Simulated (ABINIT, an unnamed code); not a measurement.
**BaO2 (I4/mmm): changed settings of a GW run in ABINIT**

A base run on BaO2 (I4/mmm), then changed inputs.

Method: LDA and many-body steps on it, plane waves, in ABINIT 10.8.3.

### 1. Set-up

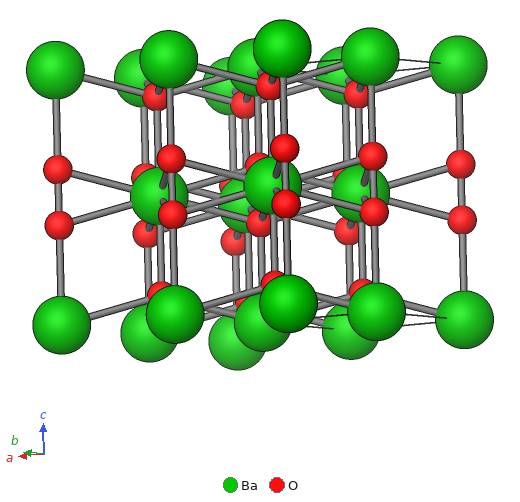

Start, viewed from a free direction; barium green, oxygen red. 2×2×1 cells are drawn. This picture shows the conventional cell, with its axes. Some periodic images of atoms are drawn too.

The cell and positions come from the Crystallography Open Database and are kept as given unless a step says otherwise. Spin-orbit coupling is left out unless a step names it.

### 2. Screening, 4×4×4 mesh, 56 bands, screening to 114.3 eV

This step: ABINIT 10.8.3; RPA screening on LDA, plane waves, norm-conserving pseudopotentials.

The RPA dielectric matrix is built and inverted for each q.

The input, run.abi:

```
acell 3*1.0 Angstrom
rprim 
  -1.900800000000 1.900800000000 3.389300000000
  1.900800000000 -1.900800000000 3.389300000000
  1.900800000000 1.900800000000 -3.389300000000
ntypat 2
znucl 56 8
natom 3
typat 1 2 2
xred 
  0.000000000000 0.000000000000 0.000000000000
  0.390700000000 0.390700000000 0.000000000000
  0.609300000000 0.609300000000 0.000000000000
pp_dirpath "pseudos"
pseudos "Ba.upf, O.upf"
ecut 36
ngkpt 4 4 4
nshiftk 1
shiftk 0 0 0
kptopt 1
chksymbreak 0
istwfk *1
occopt 1
irdwfk 1
optdriver 3
nband 56
ecuteps 4.2
inclvkb 2
awtr 1
symchi 1
indata_prefix "in"
outdata_prefix "out"
tmpdata_prefix "tmp"
```

Launch:

```console
$ OMP_NUM_THREADS=1 mpirun -n 4 abinit run.abi > log
```

Output:

```text
.Version 10.8.3 of ABINIT. v10.8.2 released Aug 2026.

 Symmetries : space group I4/m m m (#139); Bravais tI (body-center tetrag.)
[... echo of the input left out ...]
== DATASET  1 ==================================================================
-   mpi_nproc: 4, omp_nthreads: 1 (-1 if OMP is not activated)

--- !DatasetInfo
iteration_state: {dtset: 1, }
dimensions: {natom: 3, nkpt: 13, mband: 56, nsppol: 1, nspinor: 1, nspden: 1, mpw: 3438, }
cutoff_energies: {ecut:  36.0, pawecutdg:  -1.0, }
electrons: {nelect:   2.20000000E+01, charge:   0.00000000E+00, occopt:   1.00000000E+00, tsmear:   1.00000000E-02, }

 SCREENING: Calculation of the susceptibility and dielectric matrices

 Based on a program developped by R.W. Godby, V. Olevano, G. Onida, and L. Reining.
 Incorporated in ABINIT by V. Olevano, G.-M. Rignanese, and M. Torrent.
.Using double precision arithmetic ; gwpc =  8

[... cell and pseudopotentials left out ...]
--------------------------------------------------------------------------------

 ==== K-mesh for the wavefunctions ====
 Number of points in the irreducible wedge :    13
[... list of points left out ...]
 Together with 16 symmetry operations and time-reversal symmetry
 yields    64 points in the full Brillouin Zone.

 ==== Q-mesh for the screening function ====
 Number of points in the irreducible wedge :    13
[... list of points left out ...]
 Together with 16 symmetry operations and time-reversal symmetry
 yields    64 points in the full Brillouin Zone.

 setmesh: FFT mesh size selected  =    45x   45x   45
          total number of points  =        91125

 vcoul_init : cutoff-mode = AUXILIARY_FUNCTION
 q-points for optical limit:   1
     1)      0.000010    0.000020    0.000030

- screening: taking advantage of time-reversal symmetry
- Maximum band index for partially occupied states nbvw = 11
- Remaining bands to be divided among processors   nbcw = 45
- Number of bands treated by each node ~11

 Number of electrons calculated from density =   22.0000; Expected =   22.0000
 average of density, n =  0.066555
 r_s =    1.5308
 omega_plasma =   24.8855 [eV]

 calculating chi0 at frequencies [eV] :
  1    0.000000E+00    0.000000E+00
  2    0.000000E+00    2.488555E+01

--------------------------------------------------------------------------------
  q-point number  1        q = ( 0.000000, 0.000000, 0.000000) [r.l.u.]
--------------------------------------------------------------------------------
[... chi0 elements left out ...]
 For q-point:  0.000010 0.000020 0.000030
  dielectric constant =   3.4515
  dielectric constant without local fields =   3.8082

  Average fulfillment of the sum rule on Im[epsilon] for q-point    1 :     55.46  [%]
[... wings left out ...]
  q-point number  2        q = ( 0.250000, 0.000000, 0.000000) [r.l.u.]
--------------------------------------------------------------------------------
[... chi0 elements left out ...]
  Average fulfillment of the sum rule on Im[epsilon] for q-point    2 :     73.42  [%]

 [... 11 further q-points ...]
```

Elapsed: 67 s, on 4 MPI ranks of Intel Xeon 6975P-C (Granite Rapids), shared host; peak memory 2.1 GiB.

Numbers from this step:

| Quantity | Value |
| --- | --- |
| ε∞ with local fields, on this mesh, along the program's q direction | 3.451 |
| the same without local fields | 3.808 |
| plasma frequency | 24.89 eV |
| plane waves in the screening matrix | 129 |

Local fields lower ε∞ by 9 %.

### 3. Base

The self-energy is evaluated for the states that the input lists, and the levels follow from it, in one-shot runs by the linearised quasiparticle equation.

This step: G0W0 on LDA, plane waves, norm-conserving pseudopotentials.

Changes to run.abi since step 2:

```diff
@@ -24,8 +24,17 @@
 irdwfk 1
-optdriver 3
+optdriver 4
 nband 56
+gwcalctyp 0
+ecutsigx 36
+symsigma 1
+nkptgw 2
+kptgw 
+  0.5000000000 0.5000000000 0.5000000000
+  0.0000000000 0.0000000000 0.0000000000
+bdgw 
+  10 13
+  10 13
 ecuteps 4.2
-inclvkb 2
-awtr 1
-symchi 1
+irdscr 1
+ppmodel 1
 indata_prefix "in"
```

Output:

```text
.Version 10.8.3 of ABINIT. v10.8.2 released Aug 2026.

 Symmetries : space group I4/m m m (#139); Bravais tI (body-center tetrag.)
[... echo of the input left out ...]
== DATASET  1 ==================================================================
-   mpi_nproc: 4, omp_nthreads: 1 (-1 if OMP is not activated)

--- !DatasetInfo
iteration_state: {dtset: 1, }
dimensions: {natom: 3, nkpt: 13, mband: 56, nsppol: 1, nspinor: 1, nspden: 1, mpw: 3438, }
cutoff_energies: {ecut:  36.0, pawecutdg:  -1.0, }
electrons: {nelect:   2.20000000E+01, charge:   0.00000000E+00, occopt:   1.00000000E+00, tsmear:   1.00000000E-02, }

 SIGMA: Calculation of the GW corrections

 Based on a program developped by R.W. Godby, V. Olevano, G. Onida, and L. Reining.
 Incorporated in ABINIT by V. Olevano, G.-M. Rignanese, and M. Torrent.
.Using double precision arithmetic ; gwpc =  8

[... cell and pseudopotentials left out ...]
--------------------------------------------------------------------------------

 ==== K-mesh for the wavefunctions ====
 Number of points in the irreducible wedge :    13
[... list of points left out ...]
 Together with 16 symmetry operations and time-reversal symmetry
 yields    64 points in the full Brillouin Zone.

 ==== Q-mesh for screening function ====
 Number of points in the irreducible wedge :    13
[... list of points left out ...]
 Together with 16 symmetry operations and time-reversal symmetry
 yields    64 points in the full Brillouin Zone.

 vcoul_init : cutoff-mode = AUXILIARY_FUNCTION
 q-points for optical limit:   1
     1)      0.000010    0.000020    0.000030
 setmesh: FFT mesh size selected  =    72x   72x   72
          total number of points  =       373248

 Number of electrons calculated from density =   22.0000; Expected =   22.0000
 average of density, n =  0.066555
 r_s =    1.5308
 omega_plasma =   24.8855 [eV]

 === KS Band Gaps ===
  >>>> For spin  1
   Minimum direct gap =   1.9955 [eV], located at k-point      :   0.5000  0.5000  0.5000
   Fundamental gap    =   1.9955 [eV], Top of valence bands at :   0.5000  0.5000  0.5000
                                       Bottom of conduction at :   0.5000  0.5000  0.5000
 SIGMA fundamental parameters:
 PLASMON POLE MODEL  1
 number of plane-waves for SigmaX                 3385
 number of plane-waves for SigmaC and W            129
 number of plane-waves for wavefunctions          3385
 number of bands                                    56
 number of independent spin polarizations            1
 number of spinorial components                      1
 number of k-points in IBZ                          13
 number of q-points in IBZ                          13
 number of symmetry operations                      16
 number of k-points in BZ                           64
 number of q-points in BZ                           64
 number of frequencies for dSigma/dE                 9
 frequency step for dSigma/dE [eV]                0.25
 number of omega for Sigma on real axis              0
 max omega for Sigma on real axis  [eV]           0.00
 zcut for avoiding poles [eV]                     0.10

 EPSILON^-1 parameters (SCR file):
 dimension of the eps^-1 matrix on file            129
 dimension of the eps^-1 matrix used               129
 number of plane-waves for wavefunctions          3385
 number of bands                                    56
 number of q-points in IBZ                          13
 number of frequencies                               2
 number of real frequencies                          1
 number of imag frequencies                          1

 matrix elements of self-energy operator (all in [eV])

 Perturbative Calculation

--- !SelfEnergy_ee
iteration_state: {dtset: 1, }
kpoint     : [   0.500,    0.500,    0.500, ]
spin       : 1
KS_gap     :    1.995
QP_gap     :    3.847
Delta_QP_KS:    1.852
data: !SigmaeeData |
     Band     E0 <VxcDFT>   SigX SigC(E0)      Z dSigC/dE  Sig(E)    E-E0       E
       10   5.349 -19.887 -25.615   4.973   0.784  -0.276 -20.479  -0.592   4.756
       11   5.349 -19.887 -25.615   4.973   0.784  -0.276 -20.479  -0.592   4.756
       12   7.344  -9.380  -4.470  -3.449   0.862  -0.160  -8.121   1.260   8.604
       13   9.523 -19.139 -12.076  -4.149   0.791  -0.265 -16.835   2.304  11.827

--- !SelfEnergy_ee
iteration_state: {dtset: 1, }
kpoint     : [   0.000,    0.000,    0.000, ]
spin       : 1
KS_gap     :    4.392
QP_gap     :    6.583
Delta_QP_KS:    2.191
data: !SigmaeeData |
     Band     E0 <VxcDFT>   SigX SigC(E0)      Z dSigC/dE  Sig(E)    E-E0       E
       10   4.146 -17.593 -23.245   4.657   0.788  -0.269 -18.377  -0.784   3.362
       11   4.146 -17.593 -23.245   4.657   0.788  -0.269 -18.377  -0.784   3.362
       12   8.538  -9.924  -4.713  -3.573   0.859  -0.164  -8.516   1.407   9.945
       13   9.789 -10.366  -5.172  -3.599   0.857  -0.167  -9.000   1.366  11.156

== END DATASET(S) ==============================================================
================================================================================

 -outvars: echo values of variables after computation  --------
           etotal      0.0000000000E+00
            nband          56
             nkpt          13
          spgroup         139
 [... the other variables as echoed above ...]

 Calculation completed.
```

Elapsed: 8.6 s, on 4 MPI ranks; peak memory 1.9 GiB; 33 s of CPU time.

Numbers from this step:

* G0W0 gap on the points computed: 3.848 eV
* starting gap on the mesh: 1.995 eV
* k of the valence top: 0.5, 0.5, 0.5
* k of the conduction bottom: 0.5, 0.5, 0.5
* Z at the valence top: 0.784
* Z at the conduction bottom: 0.862
* least direct G0W0 gap on the computed points: 3.848 eV

The gap on the mesh goes from 2.00 eV to 3.85 eV, a correction of +1.85 eV.

### 4. Scissors in G

Changes to run.abi since step 3:

```diff
@@ -39,2 +39,3 @@
 ppmodel 1
+mbpt_sciss 0.5 eV
 indata_prefix "in"
```

Output:

```text
.Version 10.8.3 of ABINIT. v10.8.2 released Aug 2026.

 Symmetries : space group I4/m m m (#139); Bravais tI (body-center tetrag.)
[... echo of the input left out ...]
== DATASET  1 ==================================================================
-   mpi_nproc: 4, omp_nthreads: 1 (-1 if OMP is not activated)

--- !DatasetInfo
iteration_state: {dtset: 1, }
dimensions: {natom: 3, nkpt: 13, mband: 56, nsppol: 1, nspinor: 1, nspden: 1, mpw: 3438, }
cutoff_energies: {ecut:  36.0, pawecutdg:  -1.0, }
electrons: {nelect:   2.20000000E+01, charge:   0.00000000E+00, occopt:   1.00000000E+00, tsmear:   1.00000000E-02, }

 SIGMA: Calculation of the GW corrections

 Based on a program developped by R.W. Godby, V. Olevano, G. Onida, and L. Reining.
 Incorporated in ABINIT by V. Olevano, G.-M. Rignanese, and M. Torrent.
.Using double precision arithmetic ; gwpc =  8

[... cell and pseudopotentials left out ...]
--------------------------------------------------------------------------------

 ==== K-mesh for the wavefunctions ====
 Number of points in the irreducible wedge :    13
[... list of points left out ...]
 Together with 16 symmetry operations and time-reversal symmetry
 yields    64 points in the full Brillouin Zone.

 ==== Q-mesh for screening function ====
 Number of points in the irreducible wedge :    13
[... list of points left out ...]
 Together with 16 symmetry operations and time-reversal symmetry
 yields    64 points in the full Brillouin Zone.

 vcoul_init : cutoff-mode = AUXILIARY_FUNCTION
 q-points for optical limit:   1
     1)      0.000010    0.000020    0.000030
 setmesh: FFT mesh size selected  =    72x   72x   72
          total number of points  =       373248

 Number of electrons calculated from density =   22.0000; Expected =   22.0000
[...]
max omega for Sigma on real axis  [eV]           0.00
 zcut for avoiding poles [eV]                     0.10
 scissor energy [eV]                              0.50

 EPSILON^-1 parameters (SCR file):
 dimension of the eps^-1 matrix on file            129
 dimension of the eps^-1 matrix used               129
 number of plane-waves for wavefunctions          3385
 number of bands                                    56
 number of q-points in IBZ                          13
 number of frequencies                               2
 number of real frequencies                          1
 number of imag frequencies                          1

 matrix elements of self-energy operator (all in [eV])

 Perturbative Calculation

--- !SelfEnergy_ee
iteration_state: {dtset: 1, }
kpoint     : [   0.500,    0.500,    0.500, ]
spin       : 1
KS_gap     :    1.995
QP_gap     :    3.896
Delta_QP_KS:    1.901
data: !SigmaeeData |
     Band     E0 <VxcDFT>   SigX SigC(E0)      Z dSigC/dE  Sig(E)    E-E0       E
       10   5.349 -19.887 -25.615   4.990   0.785  -0.275 -20.466  -0.579   4.769
       11   5.349 -19.887 -25.615   4.990   0.785  -0.275 -20.466  -0.579   4.769
       12   7.344  -9.380  -4.470  -3.458   0.862  -0.160  -8.059   1.322   8.666
[...]
--- !SelfEnergy_ee
iteration_state: {dtset: 1, }
kpoint     : [   0.000,    0.000,    0.000, ]
spin       : 1
KS_gap     :    4.392
QP_gap     :    6.635
Delta_QP_KS:    2.243
data: !SigmaeeData |
     Band     E0 <VxcDFT>   SigX SigC(E0)      Z dSigC/dE  Sig(E)    E-E0       E
[...]
12   8.538  -9.924  -4.713  -3.581   0.860  -0.163  -8.453   1.471  10.009
       13   9.789 -10.366  -5.172  -3.608   0.857  -0.167  -8.935   1.431  11.220

== END DATASET(S) ==============================================================
================================================================================

 -outvars: echo values of variables after computation  --------
           etotal      0.0000000000E+00
            nband          56
             nkpt          13
          spgroup         139
 [... the other variables as echoed above ...]

 Calculation completed.
```

Elapsed: 9.8 s, on 4 MPI ranks; peak memory 2 GiB.

This step gave:

- G0W0 gap on the points computed: 3.897 eV
- starting gap on the mesh: 1.995 eV
- k of the valence top: 0.5, 0.5, 0.5
- k of the conduction bottom: 0.5, 0.5, 0.5
- Z at the valence top: 0.785
- Z at the conduction bottom: 0.862
- least direct G0W0 gap on the computed points: 3.897 eV

### 5. Point off the mesh

Changes to run.abi since step 4:

```diff
@@ -29,9 +29,7 @@
 symsigma 1
-nkptgw 2
+nkptgw 1
 kptgw 
-  0.5000000000 0.5000000000 0.5000000000
-  0.0000000000 0.0000000000 0.0000000000
+  0.137 0.291 0
 bdgw 
-  10 13
-  10 13
+  11 12
 ecuteps 4.2
@@ -39,3 +37,2 @@
 ppmodel 1
-mbpt_sciss 0.5 eV
 indata_prefix "in"
```

Output:

```text
.Version 10.8.3 of ABINIT. v10.8.2 released Aug 2026.

 Symmetries : space group I4/m m m (#139); Bravais tI (body-center tetrag.)
================================================================================
 Values of the parameters that define the memory need of the present run
     intxc =       0    ionmov =       0      iscf =       7    lmnmax =       6
     lnmax =       6     mgfft =      48  mpssoang =       3    mqgrid =    3001
     natom =       3  nloc_mem =       1    nspden =       1   nspinor =       1
    nsppol =       1      nsym =      16    n1xccc =    2501    ntypat =       2
    occopt =       1   xclevel =       1
-    mband =          56        mffmem =           1         mkmem =           4
       mpw =        3438          nfft =      110592          nkpt =          13
================================================================================
  Rough estimation (10% accuracy) of disk space for files :
================================================================================

--------------------------------------------------------------------------------
------------- Echo of variables that govern the present computation ------------
--------------------------------------------------------------------------------
 -outvars: echo values of preprocessed input variables --------
            acell      1.8897261259E+00  1.8897261259E+00  1.8897261259E+00 Bohr

             bdgw          11      12
      chksymbreak           0
             ecut      3.60000000E+01 Hartree
          ecuteps      4.20000000E+00 Hartree
         ecutsigx      3.60000000E+01 Hartree
          ecutwfn      3.60000000E+01 Hartree
-          fftalg         312
           irdscr           1
           irdwfk           1

              ixc       -1012
[...]
- Ba Generated using ONCVPSP code by D. R. Hamann
- 56.00000  10.00000  180309                  znucl, zion, pspdat
12 -1012 2 -1 1912                            pspcod,pspxc,lmax,lloc,mmax
     nproj     2     2     2
  pspatm : epsatm=   25.95172157
         --- l  ekb(1:nproj) -->
[...]
pspatm: atomic psp has been read  and splines computed

- O Generated using ONCVPSP code by D. R. Hamann
-  8.00000   6.00000  201201                  znucl, zion, pspdat
12 -1012 2 -1 926                             pspcod,pspxc,lmax,lloc,mmax
     nproj     2     2     1
  pspatm : epsatm=    6.27558587
         --- l  ekb(1:nproj) -->
             0    6.026028    0.816167
             1   -4.798959   -1.172522
             2   -1.033686
 pspatm: atomic psp has been read  and splines computed

   8.47063653E+02                                ecore*ucvol(ha*bohr**3)
--------------------------------------------------------------------------------

 ==== K-mesh for the wavefunctions ====
 Number of points in the irreducible wedge :    13
 Reduced coordinates and weights :

     1)     0.00000000E+00  0.00000000E+00  0.00000000E+00       0.01563
     2)     2.50000000E-01  0.00000000E+00  0.00000000E+00       0.12500
     3)     5.00000000E-01  0.00000000E+00  0.00000000E+00       0.06250
[...]
12)    -2.50000000E-01 -2.50000000E-01  2.50000000E-01       0.03125
    13)     5.00000000E-01  5.00000000E-01  5.00000000E-01       0.01563

 Together with 16 symmetry operations and time-reversal symmetry
 yields    64 points in the full Brillouin Zone.

--- !ERROR
message: |
    k-point [ 1.3700E-01,  2.9100E-01,  0.0000E+00]  not in the list of k points treated in the preparatory SCF run.
     Change kptgw, or shiftk of previous run.

--- !ERROR
message: |
    k-point [ 1.3700E-01,  2.9100E-01,  0.0000E+00]  not in the list of k points treated in the preparatory SCF run.
     Change kptgw, or shiftk of previous run.

--- from the log ---
k-point [ 1.3700E-01,  2.9100E-01,  0.0000E+00]  not in the list of k points treated in the preparatory SCF run.
     Change kptgw, or shiftk of previous run.
```

Wall time 1.8 s (4 MPI ranks); peak memory 0.06 GiB.

The run stopped with an error after 1.8 s.

The program's words: k-point [ 1.3700E-01,  2.9100E-01,  0.0000E+00]  not in the list of k points treated in the preparatory SCF run. Change kptgw, or shiftk of previous run.

The fault put into this input: point off the mesh.

### 6. The runs together

Times are wall times on 4 MPI ranks of Intel Xeon 6975P-C (Granite Rapids), shared host, good to a factor of about two. A run's time includes the screening step that it read.

| run | mesh | bands | screening cutoff (eV) | DFT gap (eV) | gap on the mesh (eV) | direct (eV) | ε∞ used | time |
| --- | --- | --- | --- | --- | --- | --- | --- | --- |
| base | 4×4×4 | 56 | 114.3 | 1.995 | 3.848 | 3.848 | 3.45 | 75 s |
| scissors in G | 4×4×4 | 56 | 114.3 | 1.995 | 3.897 | 3.897 | 3.45 | 76 s |

### 7. Results

```json
{
 "base": "3.848 eV",
 "scissors in G": "3.897 eV",
 "known limits": "not at the basis limit; no spin-orbit coupling"
}
```

**Reading.** Scissors in G: +0.049 eV against base (keys changed: mbpt_sciss). Bands and cutoff are finite, so the gap is not at the basis limit. The miss can reach some tenths of an eV and take either sign; the mesh is an error of its own. In the G0W0 runs levels were corrected at 2 k points alone, so a gap called «on the mesh» is the least over those, and an edge elsewhere would be missed. The many-body steps are scalar-relativistic: spin-orbit coupling is not in them.

[Paths, hosts, dates, memory and timing lines, banners, echoed tables and standing remarks are left out of the program output.]

[Logs are printed without paths, hosts, clocks, repeated set-up lines and the standing remarks that a program may print on its own settings, such as how far it seeks lower states.]

[Runs of the session that timed out or met a known fault of the program may be left out.]

[Hosts, paths, dates, database ids (printed as entryN), source tags and the programs' standing remarks are cut or masked in the printed files.]

[G0W0 gaps are taken among the corrected bands and points alone; a level outside them can change the order at an edge.]

[Where the unnamed code stands beside ABINIT at settings called matched, ABINIT's density can come from a denser mesh and the files from another edition; pairs whose starting gaps differed by over 0.03 eV were left out, so agreement reads better than it is.]
